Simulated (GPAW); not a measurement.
# A spectrum of BeTe on a coarse and a fine mesh

BeTe (space group F4̄3m, No. 216), a = 5.540 Å. Two runs with RPBE in GPAW differ in the mesh of k-points alone. The plot shows ε₂, with Lorentzian lines of 0.20 eV full width.

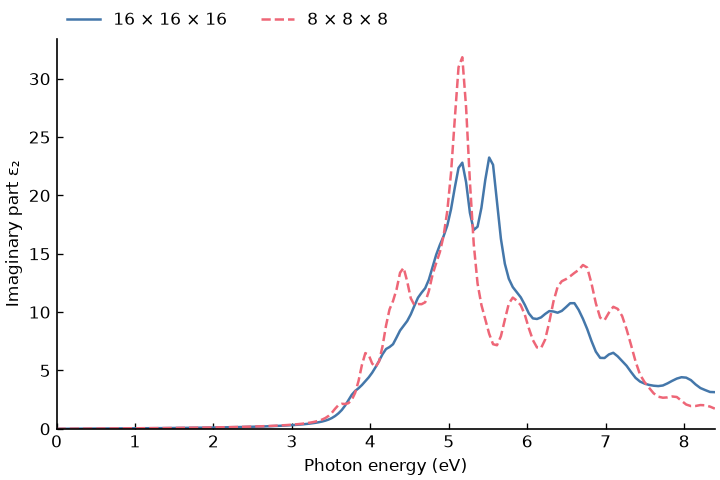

The two curves differ by up to 48 % of the tallest peak. The coarse mesh has a peak at 4.4 eV where the fine one gives less than two thirds of the height. With few points each transition shows as a line of its own, so such peaks belong largely to the sampling, not to the crystal. The finer curve still shows ripples too, so it isn't settled either. The dielectric constant ε∞ is less sensitive: 7.04 on the coarse mesh and 6.92 on the fine one.

Unless a measurement is named, the values are calculated.

Wall times in the study that this comes from, which may hold more runs than are used here (GPAW, RPBE, BeTe, 2 atoms, cutoff 400 eV), all on 1 thread of Arm Neoverse V2, shared host:

| run | k-mesh | local-field cutoff | wall time |
| --- | --- | --- | --- |
| SCF | 7×7×7 | – | 2.8 s |
| states at fixed density | 16×16×16 | – | 51 s |
| dielectric function | 16×16×16 | 50 eV | 5.6 s |
| states at fixed density | 8×8×8 | – | 11 s |
| dielectric function | 8×8×8 | 50 eV | 2.2 s |

Each time is that of one step. Some steps read the files of earlier runs, which need not all be listed here.
